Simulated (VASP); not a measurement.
**Lattice of TiNCl across functionals and dispersion corrections**

How close do the usual functionals, with and without dispersion, come to the cell of TiNCl? The levels: LDA, PBEsol, r2SCAN, r2SCAN + rVV10, BLYP + D3(BJ), AM05 and optB88-vdW. The start is a cell from a database of measured crystal structures.

Main program and level: VASP 6.6.1; LDA; plane waves and PAW (Ti_sv, N, Cl), in the first sound run; inputs show where later runs differ.

The experiments to compare with:

For TiNCl, alpha form, FeOCl-type (pristine microcrystals), “mu-PES Studies on TiNCl and Quasi-two-dimensional Superconductor Na-intercalated TiNCl” (2019, arxiv:1908.10978) gives, by diffraction, Rietveld refinement: lattice constant a 3.9373 ± 0.0001 Å; lattice constant b 3.2554 ± 0.0001 Å; lattice constant c (c, stacking direction) 7.7997 ± 0.0003 Å.

## (1) Starting point

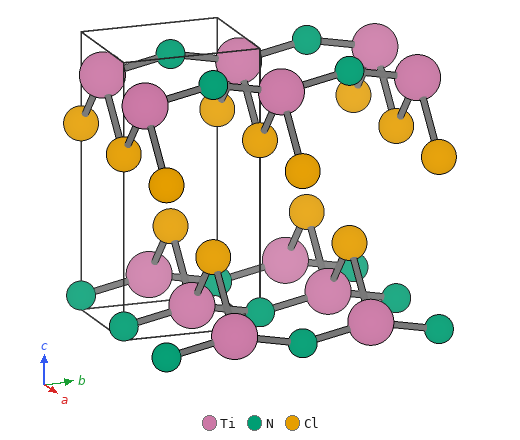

The cell as given, slightly off an axis (titanium pink, nitrogen teal, chlorine orange). 2×2×1 cells are drawn. Some periodic images of atoms are drawn too.

Structure file:

```cif
data_structure
_symmetry_space_group_name_H-M 'Pmmn:1'
_symmetry_Int_Tables_number 59
_cell_length_a 3.2580
_cell_length_b 3.9370
_cell_length_c 7.8030
_cell_angle_alpha 90.000
_cell_angle_beta 90.000
_cell_angle_gamma 90.000
_cell_volume 100.09
loop_
_atom_site_label
_atom_site_type_symbol
_atom_site_symmetry_multiplicity
_atom_site_Wyckoff_symbol
_atom_site_fract_x
_atom_site_fract_y
_atom_site_fract_z
_atom_site_occupancy
Ti1 Ti 2 b 0.00000 0.50000 0.10000 1
N1 N 2 a 0.50000 0.50000 0.95000 1
Cl1 Cl 2 a 0.50000 0.50000 0.33000 1
```

## (2) Relaxation with LDA

The start need not lie at this functional's minimum. ISIF = 3 frees volume, shape and positions, and EDIFFG sets the threshold on forces and stress at which the search stops. LDA, the lowest rung, knows the local density alone.

INCAR reads:

```
SYSTEM = TiNCl
PREC = Accurate
ENCUT = 560
EDIFF = 1E-06
NELM = 100
ISMEAR = -1
SIGMA = 0.05
LREAL = .FALSE.
ALGO = Normal
GGA = CA
NBANDS = 30
LASPH = .TRUE.
LORBIT = 11
LWAVE = .FALSE.
LCHARG = .FALSE.
KPAR = 4
IBRION = 2
NSW = 60
ISIF = 3
EDIFFG = -0.01
```

POSCAR reads:

```
TiNCl
1.0
    3.2580000000      0.0000000000      0.0000000000
    0.0000000000      3.9370000000      0.0000000000
    0.0000000000      0.0000000000      7.8030000000
Ti N Cl
2 2 2
Direct
    0.0000000000      0.5000000000      0.1000000000
    0.5000000000      0.0000000000      0.9000000000
    0.5000000000      0.5000000000      0.9500000000
    0.0000000000      0.0000000000      0.0500000000
    0.5000000000      0.5000000000      0.3300000000
    0.0000000000      0.0000000000      0.6700000000
```

KPOINTS reads:

```
Automatic mesh
0
Gamma
7 6 3
0 0 0
```

PAW data sets: Ti_sv, N and Cl (PBE family, release 64).

The run is started by

```console
$ mpirun -np 4 vasp_std
```

Output:

```text
[banner, memory and clock lines left out]
running    4 mpi-ranks, on    1 nodes
 distrk:  each k-point on    1 cores,    4 groups
 distr:  one band on    1 cores,    1 groups

 POSCAR found type information on POSCAR TiN Cl
 POSCAR found :  3 types and       6 ions
|                                                                             |
|               ----> ADVICE to this user running VASP <----                  |
|                                                                             |
|     You enforced a specific xc type in the INCAR file but a different       |
|     [... a line on the potential file left out ...]
|     I HOPE YOU KNOW WHAT YOU ARE DOING!                                     |
|                                                                             |

 LDA part: xc-table for (Slater(with rela. corr.)+CA(PZ))
 , standard interpolation
 POSCAR, INCAR and KPOINTS ok, starting setup
 FFT: planning ... GRIDC
 FFT: planning ... GRID_SOFT
 FFT: planning ... GRID
 WAVECAR not read
 entering main loop
       N       E                     dE             d eps       ncg     rms          rms(c)
DAV:   1     0.609729290629E+03    0.60973E+03   -0.24274E+04  1920   0.178E+03
DAV:   2     0.409950906672E+02   -0.56873E+03   -0.54614E+03  1996   0.514E+02
DAV:   3    -0.566401718162E+02   -0.97635E+02   -0.94239E+02  3198   0.179E+02
DAV:   4    -0.634340949391E+02   -0.67939E+01   -0.67804E+01  2860   0.464E+01
DAV:   5    -0.638305951928E+02   -0.39650E+00   -0.39643E+00  2648   0.944E+00    0.289E+01
DAV:   6    -0.516178927903E+02    0.12213E+02   -0.10582E+02  2496   0.795E+01    0.135E+01
DAV:   7    -0.503315018690E+02    0.12864E+01   -0.25534E+01  2534   0.385E+01    0.877E+00
DAV:   8    -0.498873986566E+02    0.44410E+00   -0.41769E+00  2478   0.173E+01    0.297E+00
DAV:   9    -0.498438610963E+02    0.43538E-01   -0.33470E-01  2740   0.434E+00    0.164E+00
DAV:  10    -0.498302670419E+02    0.13594E-01   -0.26243E-01  2526   0.423E+00    0.752E-01
DAV:  11    -0.498247897033E+02    0.54773E-02   -0.28567E-02  2492   0.131E+00    0.142E-01
DAV:  12    -0.498247349795E+02    0.54724E-04   -0.15488E-03  2694   0.326E-01    0.620E-02
DAV:  13    -0.498247548016E+02   -0.19822E-04   -0.18444E-04  2742   0.986E-02    0.253E-02
DAV:  14    -0.498247506640E+02    0.41377E-05   -0.22752E-05  2858   0.377E-02    0.849E-03
DAV:  15    -0.498247506125E+02    0.51409E-07   -0.11291E-05  2546   0.261E-02    0.478E-03
DAV:  16    -0.498247505360E+02    0.76540E-07   -0.74561E-07   972   0.795E-03
   1 F= -.49824751E+02 E0= -.49824663E+02  d E =-.498248E+02
 curvature:   0.00 expect dE= 0.000E+00 dE for cont linesearch  0.000E+00
 trial: gam= 0.00000 g(F)=  0.623E-01 g(S)=  0.224E+00 ort = 0.000E+00 (trialstep = 0.100E+01)
 search vector abs. value=  0.286E+00
 bond charge predicted
       N       E                     dE             d eps       ncg     rms          rms(c)
DAV:   1    -0.512343440676E+02   -0.14096E+01   -0.60817E+01  2470   0.995E+01    0.123E+01
DAV:   2    -0.500595694479E+02    0.11748E+01   -0.81275E+00  2040   0.282E+01    0.466E+00
DAV:   3    -0.497460822771E+02    0.31349E+00   -0.17767E+00  2326   0.773E+00    0.178E+00
DAV:   4    -0.497486021313E+02   -0.25199E-02   -0.55767E-01  2886   0.489E+00    0.136E+00
DAV:   5    -0.497600118140E+02   -0.11410E-01   -0.43004E-02  2378   0.196E+00    0.699E-01
DAV:   6    -0.497842228322E+02   -0.24211E-01   -0.54217E-02  3196   0.992E-01    0.311E-01
DAV:   7    -0.497850033068E+02   -0.78047E-03   -0.51166E-03  2304   0.523E-01    0.153E-01
DAV:   8    -0.497850238031E+02   -0.20496E-04   -0.36193E-04  2748   0.153E-01    0.784E-02
DAV:   9    -0.497850450085E+02   -0.21205E-04   -0.10277E-04  2118   0.882E-02    0.146E-02
DAV:  10    -0.497850431222E+02    0.18863E-05   -0.13277E-05  2846   0.280E-02    0.713E-03
DAV:  11    -0.497850429032E+02    0.21907E-06   -0.89080E-07  1044   0.950E-03
   2 F= -.49785043E+02 E0= -.49784821E+02  d E =0.397076E-01
[... from here on, the cycles between the ionic steps are left out ...]
   3 F= -.49891170E+02 E0= -.49891043E+02  d E =-.664195E-01
   4 F= -.49891171E+02 E0= -.49891043E+02  d E =-.664202E-01
   5 F= -.49892210E+02 E0= -.49892083E+02  d E =-.103936E-02
   6 F= -.49892221E+02 E0= -.49892094E+02  d E =-.105035E-02
   7 F= -.49892956E+02 E0= -.49892834E+02  d E =-.734497E-03
   8 F= -.49893166E+02 E0= -.49893049E+02  d E =-.945342E-03
   9 F= -.49893671E+02 E0= -.49893554E+02  d E =-.504823E-03
  10 F= -.49894592E+02 E0= -.49894474E+02  d E =-.142552E-02
  11 F= -.49893828E+02 E0= -.49893709E+02  d E =-.661075E-03
  12 F= -.49894722E+02 E0= -.49894604E+02  d E =-.155590E-02
  13 F= -.49895120E+02 E0= -.49895001E+02  d E =-.397264E-03
  14 F= -.49896130E+02 E0= -.49896011E+02  d E =-.140729E-02
  15 F= -.49897352E+02 E0= -.49897231E+02  d E =-.262937E-02
  16 F= -.49896489E+02 E0= -.49896365E+02  d E =-.176706E-02
  17 F= -.49897574E+02 E0= -.49897453E+02  d E =-.285150E-02
  18 F= -.49898049E+02 E0= -.49897926E+02  d E =-.474926E-03
  19 F= -.49898383E+02 E0= -.49898259E+02  d E =-.809016E-03
  20 F= -.49898299E+02 E0= -.49898172E+02  d E =-.725079E-03
  21 F= -.49898471E+02 E0= -.49898346E+02  d E =-.897179E-03
  22 F= -.49898712E+02 E0= -.49898583E+02  d E =-.240828E-03
  23 F= -.49898722E+02 E0= -.49898591E+02  d E =-.250680E-03
  24 F= -.49898655E+02 E0= -.49898522E+02  d E =-.183621E-03
  25 F= -.49898720E+02 E0= -.49898589E+02  d E =-.248588E-03
  26 F= -.49898722E+02 E0= -.49898591E+02  d E =-.250678E-03
  27 F= -.49898807E+02 E0= -.49898677E+02  d E =-.854356E-04
  28 F= -.49898852E+02 E0= -.49898722E+02  d E =-.129897E-03
 curvature:  -1.47 expect dE=-0.223E-03 dE for cont linesearch -0.215E-07
 trial: gam= 0.44627 g(F)=  0.147E-03 g(S)=  0.470E-05 ort = 0.248E-05 (trialstep = 0.721E+00)
 search vector abs. value=  0.237E-03
 bond charge predicted
       N       E                     dE             d eps       ncg     rms          rms(c)
DAV:   1    -0.498987243227E+02    0.12736E-03   -0.18962E-02  2444   0.234E+00    0.439E-02
DAV:   2    -0.498989228057E+02   -0.19848E-03   -0.24747E-03  1944   0.351E-01    0.299E-02
DAV:   3    -0.498989197365E+02    0.30692E-05   -0.90187E-05  2426   0.858E-02    0.142E-02
DAV:   4    -0.498989178783E+02    0.18582E-05   -0.86647E-06  2790   0.288E-02    0.727E-03
DAV:   5    -0.498989177436E+02    0.13465E-06   -0.13950E-06  1332   0.943E-03
  29 F= -.49898918E+02 E0= -.49898791E+02  d E =-.661414E-04
 trial-energy change:   -0.000066  1 .order   -0.000065   -0.000110   -0.000020
 step:   0.8772(harm=  0.8772)  dis= 0.00186  next Energy=   -49.898919 (dE=-0.670E-04)
 reached required accuracy - stopping structural energy minimisation
```

Run time: 3.8 min. Hardware: 4 MPI ranks of AMD EPYC 9R45, shared host; peak memory 0.93 GiB.

The logs omit lines about the potential files and the build; timing stands in the text.

Parts of OUTCAR (step 2):

```text
ion  position               nearest neighbor table
   1  0.000  0.500  0.100-   3 2.01   3 2.01   4 2.01   4 2.01   5 2.42   5 2.42
   2  0.500  0.000  0.900-   4 2.01   4 2.01   3 2.01   3 2.01   6 2.42   6 2.42
   3  0.500  0.500  0.950-   1 2.01   1 2.01   2 2.01   2 2.01
   4  0.000  0.000  0.050-   2 2.01   2 2.01   1 2.01   1 2.01
   5  0.500  0.500  0.330-   1 2.42   1 2.42
   6  0.000  0.000  0.670-   2 2.42   2 2.42

  LATTYP: Found a simple orthorhombic cell.
 ALAT       =     3.2580000000
 B/A-ratio  =     1.2084100675
 C/A-ratio  =     2.3950276243

 Subroutine GETGRP returns: Found  8 space group operations
 (whereof  4 operations were pure point group operations)

The static configuration has the point symmetry C_2v.
 The point group associated with its full space group is D_2h.

 Found     32 irreducible k-points:

   k-points           NKPTS =     32   k-points in BZ     NKDIM =     32   number of bands    NBANDS=     30

   dimension x,y,z NGX =    28 NGY =   30 NGZ =   60
   dimension x,y,z NGXF=    56 NGYF=   60 NGZF=  120

   ENCUT  =  560.0 eV  41.16 Ry    6.42 a.u.   6.29  7.60 15.06*2*pi/ulx,y,z

   NELECT =      48.0000    total number of electrons

 k-points in reciprocal lattice and weights: Automatic mesh
   0.00000000  0.00000000  0.00000000       0.008
   0.14285714  0.00000000  0.00000000       0.016
   0.28571429  0.00000000  0.00000000       0.016
   0.42857143  0.00000000  0.00000000       0.016
   0.00000000  0.16666667  0.00000000       0.016
   0.14285714  0.16666667  0.00000000       0.032
   0.28571429  0.16666667  0.00000000       0.032
   0.42857143  0.16666667  0.00000000       0.032
   0.00000000  0.33333333  0.00000000       0.016
[...]
0.28571429  0.50000000  0.33333333       0.032
   0.42857143  0.50000000  0.33333333       0.032

 average (electrostatic) potential at core
       1 -76.4824       2 -76.4824       3 -63.5037       4 -63.5037       5 -90.9551
       6 -90.9551

 E-fermi :   4.4019

 k-point     1 :       0.0000    0.0000    0.0000
  band No.  band energies     occupation
    ...
     20       1.8744      2.00000
     21       2.2386      2.00000
     22       2.4382      2.00000
     23       3.3598      2.00000
     24       4.1690      1.98122
     25       4.6348      0.01880
     26       5.9216      0.00000
     27       6.2960      0.00000
     28       6.4256      0.00000
     29       6.5103      0.00000
    ...

 k-point     2 :       0.1429    0.0000    0.0000
  band No.  band energies     occupation
    ...
     20       1.5498      2.00000
     21       1.8769      2.00000
     22       2.5960      2.00000
     23       2.6446      2.00000
     24       3.2993      2.00000
     25       5.4029      0.00000
     26       6.1843      0.00000
     27       6.2616      0.00000
     28       6.5066      0.00000
     29       6.5599      0.00000
    ...

 k-point     3 :       0.2857    0.0000    0.0000
  band No.  band energies     occupation
    ...
     20       1.5668      2.00000
     21       1.8356      2.00000
     22       2.4630      2.00000
     23       2.6665      2.00000
     24       2.6712      2.00000
     25       6.0230      0.00000
     26       6.2096      0.00000
     27       6.3084      0.00000
     28       6.3704      0.00000
     29       6.5246      0.00000
    ...

  Total       -0.0327429     -0.0396120      0.0048406      0.0000000      0.0000000      0.0000000
  in kB       -0.5559809     -0.6726189      0.0821937      0.0000000      0.0000000      0.0000000
  external PRESSURE =      -0.3821354 kB  Pullay stress =       0.0000000 kB

  energy-cutoff  :      560.00
  volume of cell :       94.36
      direct lattice vectors                 reciprocal lattice vectors
     3.209446010  0.000000000  0.000000000     0.311580253  0.000000000  0.000000000
     0.000000000  3.896235675  0.000000000     0.000000000  0.256657986  0.000000000
     0.000000000  0.000000000  7.545583917     0.000000000  0.000000000  0.132527848

 POSITION                                       TOTAL-FORCE (eV/Angst)
 -----------------------------------------------------------------------------------
      0.00000      1.94812      0.75676         0.000000      0.000000      0.003707
      1.60472      0.00000      6.78882         0.000000      0.000000     -0.003707
      1.60472      1.94812      7.15793         0.000000      0.000000      0.003314
      0.00000      0.00000      0.38765         0.000000      0.000000     -0.003314
      1.60472      1.94812      2.56213         0.000000      0.000000      0.000469
      0.00000      0.00000      4.98345         0.000000      0.000000     -0.000469
 -----------------------------------------------------------------------------------
    total drift:                                0.000000     -0.000000     -0.000000

  FREE ENERGIE OF THE ION-ELECTRON SYSTEM (eV)
  ---------------------------------------------------
  free  energy   TOTEN  =       -49.8989177436 eV

  energy  without entropy=      -49.8986647039  energy(sigma->0) =      -49.89879122

 reached required accuracy - stopping structural energy minimisation

 total charge
# of ion       s       p       d       tot
------------------------------------------
    1        2.220   6.277   1.933  10.430
    2        2.220   6.277   1.933  10.430
    3        1.260   2.485   0.000   3.745
    4        1.260   2.485   0.000   3.745
    5        1.589   3.479   0.000   5.068
    6        1.589   3.479   0.000   5.068
--------------------------------------------------
tot         10.139  24.482   3.865  38.487

[... 3 further parts left out ...]
```

This run has no spin polarisation, although Ti can carry a moment. The gap is read on the k-mesh alone, so it is an upper bound where the band edges lie off the mesh. The bonds form layers, held to each other by dispersion, which LDA lacks; its overbinding stands in for it by accident. The PAW data sets were made with PBE, though LDA sets exist; this is a small mismatch. The run keeps the 8 symmetry operations of its start, so it cannot find a distortion of lower symmetry.

Relaxation path (22 of 29):

| step | energy less that of the first step (eV) | largest force (eV/Å) | pressure (GPa) | volume (Å³) |
| --- | --- | --- | --- | --- |
| 1 | 0.0000 | 0.7494 | -4.74 | 100.09 |
| 2 | 0.0397 | 0.9901 | 7.04 | 93.10 |
| 4 | -0.0664 | 0.1263 | 0.12 | 96.84 |
| 5 | -0.0675 | 0.0598 | -0.06 | 96.88 |
| 6 | -0.0675 | 0.0708 | -0.09 | 96.88 |
| 8 | -0.0684 | 0.0334 | -0.28 | 96.70 |
| 9 | -0.0689 | 0.0413 | -0.15 | 96.50 |
| 10 | -0.0698 | 0.0651 | 0.24 | 95.92 |
| 12 | -0.0700 | 0.0805 | 0.47 | 95.57 |
| 13 | -0.0704 | 0.0747 | 0.43 | 95.51 |
| 14 | -0.0714 | 0.0574 | 0.34 | 95.30 |
| 16 | -0.0717 | 0.1481 | -0.15 | 94.07 |
| 17 | -0.0728 | 0.0849 | 0.11 | 94.62 |
| 18 | -0.0733 | 0.0740 | 0.00 | 94.61 |
| 20 | -0.0735 | 0.0464 | -0.35 | 94.54 |
| 21 | -0.0737 | 0.0500 | -0.19 | 94.57 |
| 22 | -0.0740 | 0.0196 | -0.02 | 94.42 |
| 24 | -0.0739 | 0.0456 | 0.17 | 94.28 |
| 25 | -0.0740 | 0.0245 | 0.09 | 94.36 |
| 26 | -0.0740 | 0.0225 | 0.09 | 94.37 |
| 28 | -0.0741 | 0.0373 | -0.01 | 94.37 |
| 29 | -0.0742 | 0.0037 | -0.04 | 94.36 |

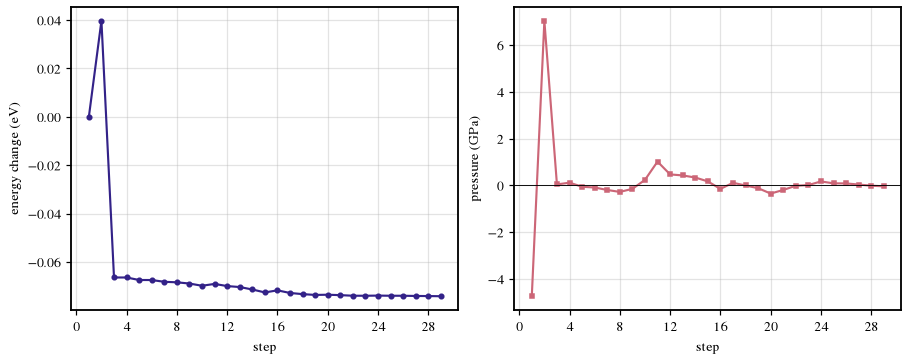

Energy and pressure along the relaxation.

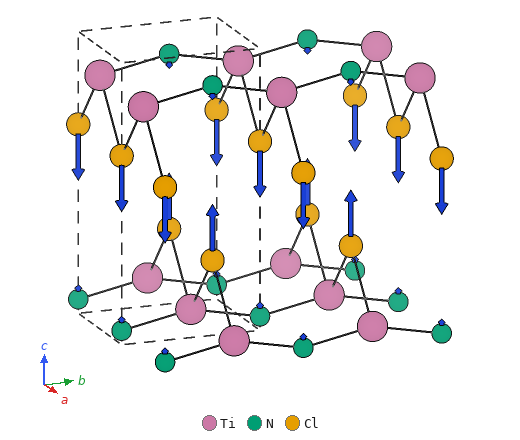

Displacements in the relaxation, exaggerated, measured against the changing cell; the longest in the cell stands for 0.07 Å. 2×2×1 cells are drawn. Some periodic images of atoms are drawn too.

| conventional cell, symmetrised | before | after | change |
| --- | --- | --- | --- |
| a (Å) | 3.258 | 3.209 | -1.5 % |
| b (Å) | 3.937 | 3.896 | -1.0 % |
| c (Å) | 7.803 | 7.546 | -3.3 % |
| volume (Å³/atom) | 16.68 | 15.73 | -5.7 % |

The atoms that moved most (Å, as changes of fractional coordinates times the final cell):

| atom | dx | dy | dz | length |
| --- | --- | --- | --- | --- |
| Cl6 | 0.000 | 0.000 | -0.072 | 0.072 |
| Cl5 | 0.000 | 0.000 | 0.072 | 0.072 |
| N4 | 0.000 | 0.000 | 0.010 | 0.010 |
| N3 | 0.000 | 0.000 | -0.010 | 0.010 |

The relaxed structure:

```xyz
6
Lattice="3.2094 0.0000 0.0000 0.0000 3.8962 0.0000 0.0000 0.0000 7.5456" Properties=species:S:1:pos:R:3 pbc="T T T"
Ti    0.0000    1.9481    0.7568
Ti    1.6047    0.0000    6.7888
N     1.6047    1.9481    7.1579
N     0.0000    0.0000    0.3877
Cl    1.6047    1.9481    2.5621
Cl    0.0000    0.0000    4.9835
```

Numbers from this step:

```
electrons                       : 48
bands                           : 30
irreducible k-points            : 32
symmetry operations             : 8
free energy (TOTEN)             : -49.90 eV
energy at zero smearing         : -49.90 eV
Fermi energy                    : 4.402 eV
pressure                        : -0.03821 GPa
metallic                        : no
valence top at k                : 0, 0, 0
conduction bottom at k          : 0, 0, 0
least direct gap at k           : 0, 0, 0
SCF cycles over all ionic steps : 221
gap on the k-mesh               : 0.4658 eV
least direct gap on the k-mesh  : 0.4658 eV
```

It ends with a largest force of 0.004 eV/Å and a pressure of -0.04 GPa. The volume lies -5.7 % from that of the database's start, which holds the thermal and zero-point expansion of its experiment. LDA is known to overbind. The conventional cell has a = 3.209, b = 3.896 and c = 7.546 Å.

[end of part 1 of 4]

[Lines on the potential files, build, host, timing and source positions are cut from VASP's logs without a mark.]

[Logs are printed without paths, hosts, clocks, repeated set-up lines and the standing remarks that a program may print on its own settings, such as how far it seeks lower states.]

[Hosts, paths, dates, database ids (printed as entryN), source tags and the programs' standing remarks are cut or masked in the printed files.]

[A measured line is paired with the nearest computed mode of its activity, which favours agreement.]

[In band tables of VASP the shares of atoms and orbitals are scaled to a sum of 1 inside the atoms' spheres.]
